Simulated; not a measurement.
# ZnSe: single-point calculation

- system: ZnSe (slab, 6 atoms in the cell)
- method: DFT PBE, scalar-relativistic, plane waves, PAW, no spin polarisation

The structure derives from an entry of the Crystallography Open Database. It belongs to a series of runs on one base structure; here: the slab alone at its places under the adsorbate. Figures and captions count atoms from 1; the log counts them from 0 in places.

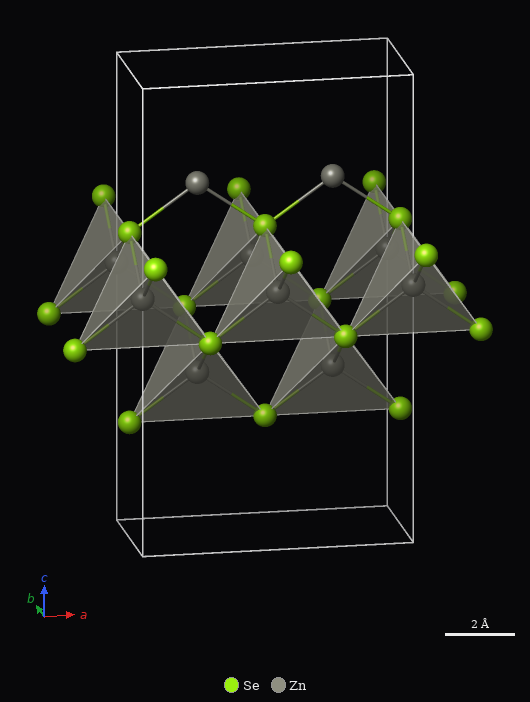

Figure 1. The structure as given in the input (polyhedral view of the 2 × 1 repeat of the cell, with the vacuum cut short, seen slightly off an axis; polyhedra are completed across the faces of the cell).

**Results in brief**

- outcome: converged
- electrons treated: 84
- free energy: −26365.4753 eV
- work function, top face: 3.99 eV
- work function, bottom face: 6.48 eV
- Fermi energy: −1.271 eV
- gap on the k-point mesh: none (metallic)
- work function (upper face): 3.99 eV
- largest force (length of the vector): 0.858 eV/Å
- hardware: 4 threads of Arm Neoverse N1, 98 GiB of memory available, shared host
- wall time: 30 s (CPU time 1.9 min)
- peak memory: 1.4 GiB

**Input**
```yaml
crystal:
  lattice:
    - [4.00759839, 0.0, 0.0]
    - [0.0, 4.00759839, 0.0]
    - [0.0, 0.0, 27.0844999463]
  atoms:
    - { symbol: Se, position: [0.0, 0.5, 0.3692148653] }
    - { symbol: Zn, position: [0.5, 0.5, 0.4215289192] }
    - { symbol: Se, position: [0.5, 0.0, 0.4738429731] }
    - { symbol: Zn, position: [0.0, 0.0, 0.527268074] }
    - { symbol: Se, position: [0.0, 0.5, 0.5806479951] }
    - { symbol: Zn, position: [0.5, 0.5, 0.6323840353] }
basis:
  ecutwfc: 600.0
  fft_grid_basis: typed
kpoints:
  mp_grid: { grid: [7, 7, 1] }
hamiltonian:
  xc: pbe
  pseudopotentials: { kind: paw }
scf:
  occupations: { method: gaussian, width: 0.05 }
output:
  forces: true
  eigenvalues: true
  write_density: true
  volumetric_format: npy
efield:
  axis: 3
  dipole_correction: true
  ramp_width: 0.04
```

Launched with:
```bash
dft run input.yaml --threads 4 --pin off --max-ram 8847MiB --backend cpu --events-out ev --progress --plain --runs-dir out
```

**What the program printed**
```
Engine: dft, aarch64-unknown-linux-gnu
Pseudopotentials: kind: paw
Pseudopotential: Se, paw, valence charge 16, recommended cutoff 420 eV (normal), Se.paw
Pseudopotential: Zn, paw, valence charge 12, recommended cutoff 420 eV (normal), Zn.paw
Functional definition: PBE
  parameter kappa = 0.804
  parameter beta = 0.06672455060314922
  exchange = pbe_x(kappa = kappa, mu = beta*pi^2/3)
  correlation = pbe_c(beta = beta)
Crystal: 6 atoms, lattice volume = 435.000 Å³
Basis set: ecut = 600 eV, 14417 PW (Γ), exchange–correlation on 72×72×450 points (8 copies of the dense FFT grid, shifted against one another)
Bands: 51, of which v1, the nominal top of the filled ones, is band 42 counted from 1 (41 counted from 0)
Symmetry: 4 space group operations
Space group: Pmm2 (ITA 25), of the structure as read, at distance tolerance 7.6e-5 Å
k-points: 16 of 49
Non-local potential: Se, projectors of the file, l = 0: 2, l = 1: 2, l = 2: 3, l = 3: 1
Non-local potential: Zn, projectors of the file, l = 0: 2, l = 1: 2, l = 2: 3, l = 3: 1
PAW form: soft (Blöchl's): semilocal exchange-correlation on the pseudo side does not see the compensation charge
PAW one-centre angular grid: Se, 590 points (default); XC on 64 Gauss nodes
PAW one-centre angular grid: Zn, 590 points (default); XC on 64 Gauss nodes
Initial density: superposition of atomic densities (neutral atoms: chi_scale 0, normalization atom), corrected by the library's trained network
Initial wavefunctions: pseudopotential atomic-orbital guess
Functional: x = pbe(κ = 0.804, μ = 0.2195149727645171), c = pbe(β = 0.06672455060314922)
SCF iter   1: F=—  HF=-26365.480878 eV  |F-HF|=—  |Δ(HF+E_count)|=         —  Δρ=1.56e-3  dr2=4.69e-2  ethr=1.77e-3  p=0.218 e·Å  D=9.08e-2 V/Å  ΔV_dip=-2.46 eV  dr2_dipole=8.82e-3  V_vac-E_F(+/−)=3.93/6.39 eV  ⟨swp⟩=9.9  Hψ=3987  notcnv=0  defer=27
efield: sawtooth ramp at fractional position 0.9808 (placed from the atoms, in the widest stretch of the axis that holds none; the zero of the levels goes with the place), width 0.0400; the density the first Hamiltonian is built on has a dipole p = 0.218 e·Å; the dipole correction subtracts the counter field D = 9.08e-2 V/Å, which shifts the + side's vacuum level by -2.46 eV against the − side's; the planar-averaged density in the ramp window peaks in size at 2.0e-6 e/Å³
preconditioner: auto → LDOS  [metal: Δε(μ)=0.033 eV  Ē_g=10.043 eV  σ=0.050 eV  W_gap=0.35  n_scr=60 (ndim 8)  ℏωp=13.1 eV  f_vac=0.632  D(μ)=2.31/eV (n_scr^D=8)  β→1.0]
SCF iter   2: F=—  HF=-26365.476961 eV  |F-HF|=—  |Δ(HF+E_count)|=   3.92e-3  Δρ=7.05e-4  dr2=2.29e-2  ethr=5.58e-5  p=0.228 e·Å  D=9.48e-2 V/Å  ΔV_dip=-2.57 eV  dr2_dipole=8.46e-3  V_vac-E_F(+/−)=3.93/6.50 eV  ⟨swp⟩=2.4  Hψ=1439  notcnv=0  defer=58
SCF iter   3: F=—  HF=-26365.475890 eV  |F-HF|=—  |Δ(HF+E_count)|=   1.07e-3  Δρ=5.26e-4  dr2=8.88e-3  ethr=2.72e-5  p=0.224 e·Å  D=9.30e-2 V/Å  ΔV_dip=-2.52 eV  dr2_dipole=2.30e-3  V_vac-E_F(+/−)=3.95/6.47 eV  ⟨swp⟩=2.0  Hψ=1060  notcnv=0  defer=58
SCF iter   4: F=—  HF=-26365.475470 eV  |F-HF|=—  |Δ(HF+E_count)|=   4.20e-4  Δρ=1.69e-4  dr2=1.09e-3  ethr=1.06e-5  p=0.224 e·Å  D=9.30e-2 V/Å  ΔV_dip=-2.52 eV  dr2_dipole=9.23e-5  V_vac-E_F(+/−)=3.96/6.48 eV  ⟨swp⟩=1.0  Hψ=758  notcnv=0  defer=58
SCF iter   5: F=—  HF=-26365.475407 eV  |F-HF|=—  |Δ(HF+E_count)|=   6.30e-5  Δρ=1.55e-4  dr2=1.61e-4  ethr=1.29e-6  p=0.223 e·Å  D=9.27e-2 V/Å  ΔV_dip=-2.51 eV  dr2_dipole=2.81e-6  V_vac-E_F(+/−)=3.97/6.48 eV  ⟨swp⟩=2.0  Hψ=972  notcnv=0  defer=58
SCF iter   6: F=—  HF=-26365.475359 eV  |F-HF|=—  |Δ(HF+E_count)|=   4.84e-5  Δρ=5.84e-5  dr2=4.69e-5  ethr=1.91e-7  p=0.222 e·Å  D=9.25e-2 V/Å  ΔV_dip=-2.50 eV  dr2_dipole=2.08e-6  V_vac-E_F(+/−)=3.98/6.48 eV  ⟨swp⟩=2.0  Hψ=1148  notcnv=0  defer=58
SCF iter   7: F=—  HF=-26365.475334 eV  |F-HF|=—  |Δ(HF+E_count)|=   2.49e-5  Δρ=1.97e-5  dr2=8.51e-6  ethr=5.59e-8  p=0.222 e·Å  D=9.22e-2 V/Å  ΔV_dip=-2.50 eV  dr2_dipole=1.23e-6  V_vac-E_F(+/−)=3.99/6.48 eV  ⟨swp⟩=2.0  Hψ=1158  notcnv=0  defer=58
SCF iter   8: F=—  HF=-26365.475333 eV  |F-HF|=—  |Δ(HF+E_count)|=   7.46e-7  Δρ=1.66e-5  dr2=3.03e-6  ethr=1.01e-8  p=0.221 e·Å  D=9.20e-2 V/Å  ΔV_dip=-2.49 eV  dr2_dipole=1.07e-6  V_vac-E_F(+/−)=3.99/6.48 eV  ⟨swp⟩=2.0  Hψ=1143  notcnv=0  defer=58
SCF iter   9: F=—  HF=-26365.475333 eV  |F-HF|=—  |Δ(HF+E_count)|=   3.43e-7  Δρ=4.70e-6  dr2=4.84e-7  ethr=3.60e-9  p=0.221 e·Å  D=9.20e-2 V/Å  ΔV_dip=-2.49 eV  dr2_dipole=2.04e-7  V_vac-E_F(+/−)=3.99/6.48 eV  ⟨swp⟩=2.0  Hψ=1070  notcnv=0  defer=58
SCF iter  10: F=-26365.475333 eV  HF=-26365.475333 eV  |F-HF|=6.48e-9  |Δ(HF+E_count)|=   6.14e-8  Δρ=2.16e-6  dr2=4.17e-8  ethr=1.19e-10  p=0.221 e·Å  D=9.20e-2 V/Å  ΔV_dip=-2.49 eV  dr2_dipole=1.36e-8  V_vac-E_F(+/−)=3.99/6.48 eV  ⟨swp⟩=14.6  Hψ=4071  notcnv=0
SCF 1 converged in 10 iterations: F = -26365.475333 eV  dr2 = 4.17e-8
  greatest PAW one-centre occupation: 1.000 electrons in one spin orbital (limit 2), on the Se atom at site 0 (counted from 0), in its partial waves of l = 2
```

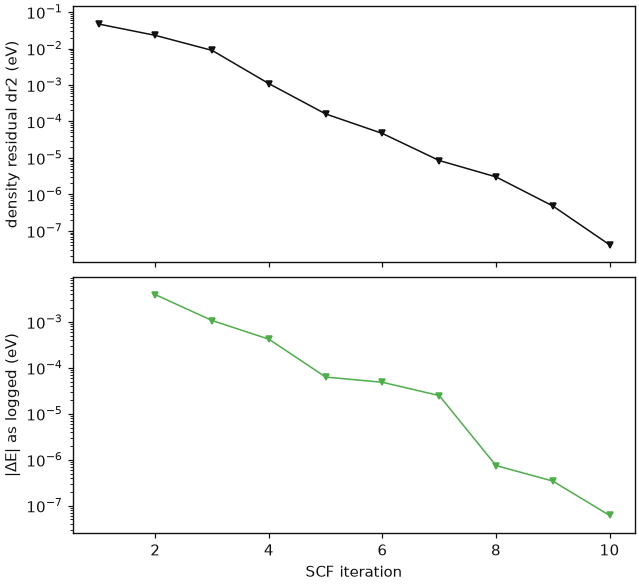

Figure 2. Convergence of the self-consistent field: density residual dr2 and size of the energy change against the SCF iteration. The residual falls at every step.

```
SCF converged after 10 iterations
Free energy (F): -26365.475333 eV
Harris-Foulkes:  -26365.475333 eV  (|F-HF|=6.48e-9)
Internal energy: -26365.472339 eV  (E = F + TS)
E sigma→0 (E₀):  -26365.473836 eV
Entropy (-TS):   -0.002993 eV (-0.499 meV/atom)
Fermi energy:    -1.271238 eV
Dipole field:    D = 0.091852 V/Å  (p = 0.220808 e·Å, saw-weighted, corrected)
Work function:   Φ+ = 3.9925 eV   Φ− = 6.4803 eV
Levels:          The Fermi level and band energies are counted from a zero that moves with the ramp; work functions are not
--- Per-component energies (eV) ---
  E_band       = -1857.862303
  E_kinetic    = 744.528738
  E_local      = -97676.879823  (includes V_loc(G=0)·N_el)
  E_nonlocal   = 56.314054
  E_hartree    = 47999.236742
  E_xc         = -720.429638
  E_vxc        = -445.049461  (∫ρ·V_xc dr)
  E_paw        = -11218.496490  (= ΣΔE_a)
  E_vpaw       = -536.067465  (= ΣTr[D̂ρ^β])
  E_aug_tail   = -0.000327  (compensation charges beyond the density's cutoff)
  E_efield     = 0.010141  (sawtooth field / dipole correction)
  E_vefield    = 0.800662  (∫n·V_field dr)
  E_ewald      = 34450.244264
  E_smearing   = -0.002993  (= −TS)
  E_closure    = -0.000000  (closes the sum)
  Σ components = -26365.475333   (vs F -26365.475333, Δ=0.00e0)
--- Forces (eV/Å), atoms counted from 1 ---
  atom   1  Se     0.00000000     0.00000000     0.24701399
  atom   2  Zn     0.00000000     0.00000000    -0.80322021
  atom   3  Se     0.00000000     0.00000000     0.85839734
  atom   4  Zn     0.00000000     0.00000000    -0.76191905
  atom   5  Se     0.00000000     0.00000000     0.46049977
  atom   6  Zn     0.00000000     0.00000000    -0.00079574
  max |Σ_I F_I| component: 2.39e-5 eV/Å
--- Band table (eV; the first three rows and the last of 16) ---
  k-point 0: bands = ["-49.5085", "-49.5083", "-49.4922", "-49.4704", "-49.4684", "-48.5686", "-48.5664", "-48.5599", "-48.5534", "-48.5522", "-47.8935", "-47.8644", "-47.8321", "-47.7260", "-47.7208", "-15.3803", "-14.3706", "-12.9340", "-8.9154", "-8.9128", "-8.7152", "-8.6980", "-8.6410", "-8.4967", "-8.4275", "-8.4148", "-8.3447", "-8.2169", "-7.5909", "-7.5141", "-7.4670", "-7.3191", "-7.2414", "-6.3343", "-4.6358", "-3.9803", "-3.8906", "-2.8292", "-2.7064", "-2.6492", "-1.4362", "-1.2626", "-0.9385", "0.7136", "1.3569", "1.7004", "2.3110", "2.7538", "3.2534", "3.7196", "3.7367"]
  k-point 1: bands = ["-49.5085", "-49.5083", "-49.4922", "-49.4704", "-49.4684", "-48.5686", "-48.5664", "-48.5600", "-48.5534", "-48.5522", "-47.8934", "-47.8644", "-47.8321", "-47.7260", "-47.7208", "-15.3223", "-14.3241", "-12.9110", "-8.9140", "-8.8967", "-8.7238", "-8.6864", "-8.6452", "-8.4937", "-8.4259", "-8.3832", "-8.3314", "-8.2257", "-7.5793", "-7.4764", "-7.4643", "-7.3156", "-7.2522", "-6.2956", "-5.0917", "-4.0618", "-3.8894", "-3.6286", "-2.7765", "-2.0366", "-1.5753", "-1.4450", "-1.0947", "1.0543", "1.4027", "2.3825", "2.5018", "2.8816", "2.9822", "3.8285", "3.9525"]
  k-point 2: bands = ["-49.5084", "-49.5083", "-49.4923", "-49.4703", "-49.4685", "-48.5686", "-48.5664", "-48.5600", "-48.5532", "-48.5523", "-47.8933", "-47.8644", "-47.8321", "-47.7260", "-47.7208", "-15.1841", "-14.2157", "-12.8606", "-8.9107", "-8.8656", "-8.7390", "-8.6639", "-8.6545", "-8.4668", "-8.4223", "-8.3181", "-8.2896", "-8.2449", "-7.5312", "-7.4582", "-7.3939", "-7.3131", "-7.2758", "-6.3991", "-5.8047", "-4.8908", "-3.8797", "-3.6655", "-2.6570", "-2.1255", "-1.7896", "-1.4801", "-1.2566", "0.8455", "1.5156", "2.3566", "2.5326", "3.3143", "4.0154", "4.3314", "4.5745"]
  k-point 15: bands = ["-49.5084", "-49.5083", "-49.4923", "-49.4700", "-49.4685", "-48.5687", "-48.5662", "-48.5600", "-48.5531", "-48.5523", "-47.8932", "-47.8645", "-47.8321", "-47.7261", "-47.7206", "-14.7997", "-13.8626", "-12.5401", "-8.8235", "-8.7885", "-8.6881", "-8.6759", "-8.6281", "-8.3940", "-8.3645", "-8.2933", "-8.2026", "-8.1518", "-7.4509", "-7.4091", "-7.3466", "-7.2396", "-7.1607", "-6.6650", "-6.4037", "-5.8286", "-4.8893", "-4.4493", "-3.9949", "-3.4154", "-2.2600", "-2.1882", "-0.8534", "-0.0424", "2.0135", "2.2206", "3.1661", "3.2652", "3.9841", "4.6862", "5.1029"]
```

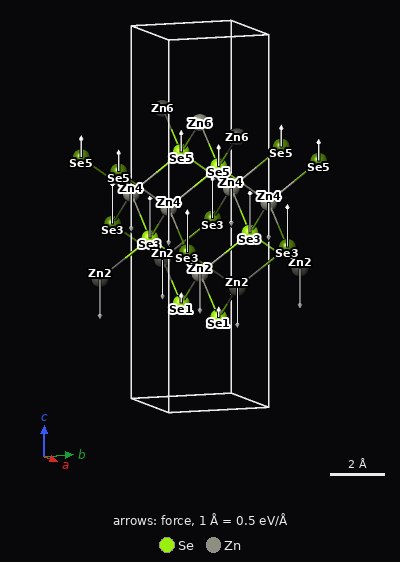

Figure 3. Forces on the atoms as white arrows (ball-and-stick view of the cell of the calculation, with the vacuum cut short, seen slightly off an axis; neighbours outside the cell are drawn fainter; atoms are numbered from 1 in the order of the input). The largest act on Se3 (0.86 eV/Å); Zn2 (0.80 eV/Å); Zn4 (0.76 eV/Å); Se5 (0.46 eV/Å). The geometry is not a stationary point of this energy.
